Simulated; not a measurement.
**ScF3: elastic constants**

The task, for ScF3: relax to small forces and stress and compute the elastic constants.

Method: DFT PBEsol, scalar-relativistic, plane waves, PAW.

2 further runs of the same task are left out: 2 set aside as unsound or not needed.

## Step 1: The starting structure

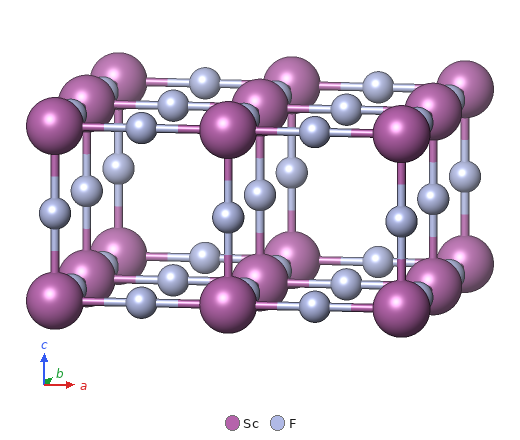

The starting structure, seen slightly off an axis (scandium pink, fluorine light blue). 2×2×1 cells are drawn. Atoms on the faces are drawn again on the opposite ones.

Coordinates:

```
Sc F
1.0
     2.84207    1.64087    2.32213
    -2.84207    1.64087    2.32213
     0.00000   -3.28175    2.32213
Sc F
1 3
Direct
  0.00000 0.00000 0.00000
  0.50000 0.00017 0.99983
  0.99983 0.50000 0.00017
  0.00017 0.99983 0.50000
```

This cell was relaxed beforehand with the same method: volume 16.24 Å³/atom, gap on the mesh 6.26 eV.

## Step 2: Relaxing to 0.001 eV/Å

Response runs need a geometry at rest under their own mesh and occupations; hence this stricter relaxation.

input.yaml

```yaml
crystal:
  lattice:
    - [2.8420747571, 1.6408726261, 2.3221311692]
    - [-2.8420747571, 1.6408726261, 2.3221311692]
    - [0.0, -3.2817452522, 2.3221311692]
  atoms:
    - { symbol: Sc, position: [0.0, 0.0, 0.0] }
    - { symbol: F, position: [0.5, 0.0001693096, 0.9998306904] }
    - { symbol: F, position: [0.9998306904, 0.5, 0.0001693096] }
    - { symbol: F, position: [0.0001693096, 0.9998306904, 0.5] }
basis:
  ecutwfc: 420
kpoints:
  mp_grid: { grid: [6, 6, 6] }
hamiltonian:
  xc: pbesol
scf:
  occupations: { method: fixed }
output:
  forces: true
  stress: true
  eigenvalues: true
relax:
  adjacent_minimum: "off"
  f_tol: 0.001
  max_steps: 60
  cell: { stress_tol: 0.01 }
```

Run with:

```console
$ dft run input.yaml --threads 2 --pin off --max-ram 5120MiB --backend cpu --events-out ev --progress --plain --runs-dir out
```

The program printed:

```text
Warning: RAYON_NUM_THREADS=2 ignored (pool sized by the plan → 2); use --threads N
Engine: dft, x86_64-unknown-linux-gnu
Pseudopotentials: kind: paw
Pseudopotential: Sc, paw, valence charge 11, recommended cutoff 420 eV (normal), Sc.paw
Pseudopotential: F, paw, valence charge 7, recommended cutoff 420 eV (normal), F.paw
Functional definition: PBEsol
  exchange = pbesol_x
  correlation = pbesol_c
Crystal: 4 atoms, lattice volume = 64.975 Å³
Basis set: ecut = 420 eV, 1309 PW (Γ), exchange–correlation on 54×54×54 points (8 copies of the dense FFT grid, shifted against one another)
Bands: 20, of which v1, the nominal top of the filled ones, is band 16 counted from 1 (15 counted from 0)
Symmetry: 6 space group operations
Space group: R32 (ITA 155), of the structure as read, at distance tolerance 4.0e-5 Å
k-points: 32 of 216 (time reversal used)
Non-local potential: Sc, projectors of the file, l = 0: 3, l = 1: 2, l = 2: 3, l = 3: 1
Non-local potential: F, projectors of the file, l = 0: 2, l = 1: 2, l = 2: 1
PAW form: soft (Blöchl's): semilocal exchange-correlation on the pseudo side does not see the compensation charge
PAW frozen core: Sc, regenerated for the run's functional, and the local potential with it (the file was generated under x = pbe(κ = 0.804, μ = 0.2195149727645171), c = pbe(β = 0.06672455060314922))
PAW frozen core: F, regenerated for the run's functional, and the local potential with it (the file was generated under x = pbe(κ = 0.804, μ = 0.2195149727645171), c = pbe(β = 0.06672455060314922))
PAW one-centre angular grid: Sc, 590 points (default); XC on 64 Gauss nodes
PAW one-centre angular grid: F, 110 points (default); XC on 64 Gauss nodes
Initial density: superposition of atomic densities (neutral atoms: chi_scale 0, normalization atom), corrected by the library's trained network
Initial wavefunctions: pseudopotential atomic-orbital guess
Functional: x = pbesol(κ = 0.804, μ = 0.12345679012345678), c = pbesol(β = 0.046)
SCF iter   1: F=—  HF=-4520.211680 eV  |F-HF|=—  |Δ(HF+E_count)|=         —  Δρ=1.27e-2  dr2=6.42e-2  ethr=1.77e-3  ⟨swp⟩=3.6  Hψ=2650  notcnv=0  defer=38
preconditioner: auto → Resta (q_TF=auto, 2.425 Å⁻¹)  ε∞=3.2  [insulator: Δε(μ)=6.070 eV  Ē_g=17.046 eV  n_scr=18 (ndim 8)  ℏωp=25.2 eV  f_vac=0.294  ε∞_Penn≈3.2]
SCF iter   2: F=—  HF=-4520.194862 eV  |F-HF|=—  |Δ(HF+E_count)|=   1.68e-2  Δρ=3.13e-3  dr2=3.42e-3  ethr=2.01e-4  ⟨swp⟩=2.0  Hψ=1263  notcnv=0  defer=48
SCF iter   3: F=—  HF=-4520.193990 eV  |F-HF|=—  |Δ(HF+E_count)|=   8.72e-4  Δρ=8.10e-4  dr2=2.66e-4  ethr=1.07e-5  ⟨swp⟩=2.0  Hψ=1004  notcnv=0  defer=55
SCF iter   4: F=—  HF=-4520.194028 eV  |F-HF|=—  |Δ(HF+E_count)|=   3.81e-5  Δρ=1.70e-4  dr2=1.54e-5  ethr=8.31e-7  ⟨swp⟩=2.0  Hψ=1225  notcnv=0  defer=55
SCF iter   5: F=—  HF=-4520.193938 eV  |F-HF|=—  |Δ(HF+E_count)|=   9.01e-5  Δρ=3.47e-5  dr2=4.94e-7  ethr=4.82e-8  ⟨swp⟩=2.0  Hψ=1087  notcnv=0  defer=3
SCF iter   6: F=-4520.193938 eV  HF=-4520.193938 eV  |F-HF|=6.27e-8  |Δ(HF+E_count)|=   3.87e-7  Δρ=6.82e-6  dr2=6.54e-8  ethr=3.13e-10  ⟨swp⟩=6.4  Hψ=2985  notcnv=0
SCF 1 converged in 6 iterations: F = -4520.193938 eV  dr2 = 6.54e-8
relax step   1: F+E_penalty+E_count = -4520.19393828 eV  Δ(F+E_penalty+E_count) = +0.000e0 eV  max|allowed force component| = 1.126e-3 eV/Å  Δτ_max = 0.0000 Å  P = +0.013 GPa  Ω = 64.975 Å³  (6 SCF iters, dr2 threshold 1.00e-7 eV, accepted)
Crystal: 4 atoms, lattice volume = 64.981 Å³
Initial density: handed on by an earlier stage of this run
Initial wavefunctions: those handed on with the density
iter 1 solved again at ethr=7.96e-10 eV; its pass at ethr=3.10e-3 eV (dr2=2.55e-7 eV) is discarded
SCF iter   1: F=—  HF=-4520.194016 eV  |F-HF|=—  |Δ(HF+E_count)|=         —  Δρ=3.52e-5  dr2=2.63e-7  ethr=7.96e-10  ⟨swp⟩=2.1  Hψ=2997  notcnv=0
preconditioner: auto → Resta (q_TF=auto, 2.424 Å⁻¹)  ε∞=3.2  [insulator: Δε(μ)=6.264 eV  Ē_g=17.163 eV  n_scr=18 (ndim 8)  ℏωp=25.2 eV  f_vac=0.297  ε∞_Penn≈3.2]
SCF iter   2: F=—  HF=-4520.193920 eV  |F-HF|=—  |Δ(HF+E_count)|=   9.60e-5  Δρ=2.31e-5  dr2=1.22e-7  ethr=7.96e-10  ⟨swp⟩=3.0  Hψ=1437  notcnv=0  defer=31
SCF iter   3: F=—  HF=-4520.193920 eV  |F-HF|=—  |Δ(HF+E_count)|=   7.18e-9  Δρ=1.27e-5  dr2=3.19e-8  ethr=3.80e-10  ⟨swp⟩=2.8  Hψ=1025  notcnv=0  defer=31
SCF iter   4: F=—  HF=-4520.193920 eV  |F-HF|=—  |Δ(HF+E_count)|=   3.32e-8  Δρ=3.23e-6  dr2=4.46e-9  ethr=9.97e-11  ⟨swp⟩=2.9  Hψ=1196  notcnv=0  defer=31
SCF iter   5: F=-4520.193920 eV  HF=-4520.193920 eV  |F-HF|=5.69e-10  |Δ(HF+E_count)|=   2.55e-9  Δρ=1.95e-6  dr2=7.81e-10  ethr=3.08e-12  ⟨swp⟩=5.0  Hψ=3131  notcnv=0
SCF 2 converged in 5 iterations: F = -4520.193920 eV  dr2 = 7.81e-10
relax step   2: F+E_penalty+E_count = -4520.19391974 eV  Δ(F+E_penalty+E_count) = +1.854e-5 eV  max|allowed force component| = 8.669e-4 eV/Å  Δτ_max = 0.0002 Å  P = +0.004 GPa  Ω = 64.981 Å³  energy of the carried Pulay correction = -2.057e-5 eV  (5 SCF iters, dr2 threshold 9.87e-10 eV, accepted)
Initial wavefunctions: pseudopotential atomic-orbital guess (no wavefunctions were taken with the density)
iter 1 solved again at ethr=1.49e-9 eV; its pass at ethr=3.10e-3 eV (dr2=4.76e-7 eV) is discarded
SCF iter   1: F=—  HF=-4520.194018 eV  |F-HF|=—  |Δ(HF+E_count)|=         —  Δρ=2.99e-5  dr2=1.25e-7  ethr=1.49e-9  ⟨swp⟩=3.0  Hψ=4592  notcnv=0  defer=50
SCF iter   2: F=—  HF=-4520.193922 eV  |F-HF|=—  |Δ(HF+E_count)|=   9.60e-5  Δρ=1.66e-5  dr2=7.23e-8  ethr=3.90e-10  ⟨swp⟩=3.0  Hψ=1499  notcnv=0  defer=56
SCF iter   3: F=—  HF=-4520.193922 eV  |F-HF|=—  |Δ(HF+E_count)|=   9.47e-9  Δρ=8.61e-6  dr2=1.23e-8  ethr=2.26e-10  ⟨swp⟩=2.9  Hψ=1038  notcnv=0  defer=56
SCF iter   4: F=—  HF=-4520.193922 eV  |F-HF|=—  |Δ(HF+E_count)|=   1.73e-9  Δρ=5.69e-6  dr2=4.69e-9  ethr=3.86e-11  ⟨swp⟩=1.1  Hψ=644  notcnv=0  defer=56
SCF iter   5: F=—  HF=-4520.193922 eV  |F-HF|=—  |Δ(HF+E_count)|=   2.38e-9  Δρ=2.04e-6  dr2=6.11e-10  ethr=1.47e-11  ⟨swp⟩=1.5  Hψ=778  notcnv=0  defer=56
SCF iter   6: F=-4520.193922 eV  HF=-4520.193922 eV  |F-HF|=1.82e-12  |Δ(HF+E_count)|=  3.70e-10  Δρ=4.37e-8  dr2=1.38e-12  ethr=1.00e-12  ⟨swp⟩=7.9  Hψ=3755  notcnv=0
SCF 3 converged in 6 iterations: F = -4520.193922 eV  dr2 = 1.38e-12
relax step   3: F+E_penalty+E_count = -4520.19392154 eV  Δ(F+E_penalty+E_count) = -1.802e-6 eV  max|allowed force component| = 8.680e-4 eV/Å  Δτ_max = 0.0000 Å  P = +0.004 GPa  Ω = 64.981 Å³  stress off target by 9.48e-3 GPa  SCF on the basis re-selected at this cell (its energy is not comparable with the rows above)  (6 SCF iters)
basis re-selected at this cell: Δ(F+E_penalty+E_count) = -1.802e-6 eV, ΔP = +0.001 GPa vs the last step (what re-selecting the basis moved, of the pressure what is left beyond the Pulay correction that the steps carried, after the strain that the cell walked since its last selection, with what the two solves' SCF thresholds leave and, on support functions, any second-order correction that the steps lacked; it is no measure of the basis error at this ecutwfc). This SCF's stress stands 9.48e-3 GPa from its target on what of the cell is left free (relax.cell.stress_tol is 1.00e-2 GPa) and its largest allowed force component is 8.68e-4 eV/Å (relax.f_tol is 1.00e-3 eV/Å): within both
SCF converged after 6 iterations
Free energy (F): -4520.193922 eV
Harris-Foulkes:  -4520.193922 eV  (|F-HF|=1.82e-12)
Internal energy: -4520.193922 eV  (E = F + TS)
E sigma→0 (E₀):  -4520.193922 eV
Fermi energy:    -0.340615 eV
--- Per-component energies (eV) ---
  E_band       = -391.543446
  E_kinetic    = 880.263395
  E_local      = -3374.775368  (includes V_loc(G=0)·N_el)
  E_nonlocal   = 299.255805
  E_hartree    = 1273.926163
  E_xc         = -340.060045
  E_vxc        = -433.783455  (∫ρ·V_xc dr)
  E_paw        = -1511.234624  (= ΣΔE_a)
  E_vpaw       = -310.362318  (= ΣTr[D̂ρ^β])
  E_aug_tail   = 0.006215  (compensation charges beyond the density's cutoff)
  E_ewald      = -1747.831815
  E_core_change = 0.256353  (= ΣΔE_core)
  E_smearing   = -0.000000  (= −TS)
  E_closure    = 0.000000  (closes the sum)
  Σ components = -4520.193922   (vs F -4520.193922, Δ=0.00e0)
--- Forces (eV/Å), atoms counted from 1 ---
  atom   1  Sc    -0.00000000     0.00000000    -0.00000000
  atom   2  F      0.00043400    -0.00075171     0.00000000
  atom   3  F      0.00043400     0.00075171     0.00000000
  atom   4  F     -0.00086799    -0.00000000     0.00000000
  max |Σ_I F_I| component: 2.17e-19 eV/Å
--- Stress (GPa, compression-positive) ---
        0.009482      -0.000000       0.000000
       -0.000000       0.009482       0.000000
        0.000000       0.000000      -0.005907
  P = ⅓ Tr σ = 0.0044 GPa (0.044 kbar)
--- Band table (eV; the first three rows and the last of 32) ---
  k-point 0: bands = ["-46.0663", "-24.8391", "-24.8391", "-24.8390", "-20.2672", "-20.0028", "-20.0028", "-2.0662", "-2.0654", "-2.0654", "-0.9158", "-0.9158", "-0.9145", "-0.8688", "-0.8677", "-0.8677", "5.9238", "5.9238", "5.9238", "7.5829"]
  k-point 1: bands = ["-46.0651", "-24.9571", "-24.8380", "-24.8380", "-20.2115", "-20.0015", "-19.8331", "-2.3484", "-2.0340", "-2.0335", "-1.1422", "-1.0308", "-1.0307", "-0.9451", "-0.8822", "-0.8808", "5.9334", "6.1463", "6.1464", "7.5972"]
  k-point 2: bands = ["-46.0628", "-25.1700", "-24.8358", "-24.8358", "-20.1798", "-19.9989", "-19.4273", "-3.0346", "-1.9410", "-1.9405", "-1.4574", "-1.3063", "-1.3063", "-1.0040", "-0.8797", "-0.8782", "5.9526", "6.5890", "6.5891", "7.6105"]
  k-point 31: bands = ["-46.0525", "-25.2566", "-25.2562", "-25.2562", "-19.2098", "-19.2098", "-19.2098", "-3.4419", "-3.3397", "-3.3397", "-2.5736", "-2.5728", "-2.5728", "-0.3406", "-0.3406", "-0.3406", "7.5187", "7.5187", "7.5193", "10.3997"]
--- Relaxed structure (2 steps of the walk, 2 accepted, 1 SCFs on fresh bases) ---
  F+E_penalty+E_count = -4520.19392154 eV   max|allowed force component| = 8.680e-4 eV/Å   (the final SCF, on the basis selected at the relaxed cell)
  cell:  # Å, volume = 64.9810 Å³
    - [2.8423988699966163, 1.6410597527368347, 2.3218052703397656]
    - [-2.8423988699966163, 1.6410597527368347, 2.3218052703397656]
    - [4.089336339137692e-34, -3.28211950547367, 2.3218052703397656]
  atoms:
    - { symbol: Sc, position: [-1.1921332401692672e-21, 1.1921332401692668e-21, -2.3398316953556624e-37] }
    - { symbol: F, position: [0.5000000000000002, 0.0001302029327319154, 0.9998697970672681] }
    - { symbol: F, position: [0.9998697970672682, 0.4999999999999999, 0.00013020293273174888] }
    - { symbol: F, position: [0.00013020293273169337, 0.9998697970672683, 0.49999999999999994] }
```

Run time: 2.7 s. Hardware: 2 threads of an x86-64 CPU, shared host; peak memory 0.44 GiB.

Step by step:

| step | E - E(step 1) (eV/cell) | largest force component (eV/Å) | pressure (GPa) | volume (Å³) |
| --- | --- | --- | --- | --- |
| 1 | 0.0000 | 0.0011 | 0.01 | 64.98 |
| 2 | 0.0000 | 0.0009 | 0.00 | 64.98 |
| 3 | 0.0000 | 0.0009 | 0.00 | 64.98 |

Step 1 is the start. Step 3 repeats the geometry before it on a plane-wave basis chosen anew for that cell, so its energy need not be comparable with the rows above.

|  | before | after | change |
| --- | --- | --- | --- |
| a (Å) | 4.020 | 4.020 | 0.0 % |
| b (Å) | 4.020 | 4.020 | 0.0 % |
| c (Å) | 4.020 | 4.020 | 0.0 % |
| volume (Å³/atom) | 16.24 | 16.25 | 0.0 % |
| shortest distance (Å) | 2.010 | 2.010 | 0.0 % |
| space group (0.01 Å) | Pm-3m | Pm-3m | same |

(Part 1 of 2 ends here.)
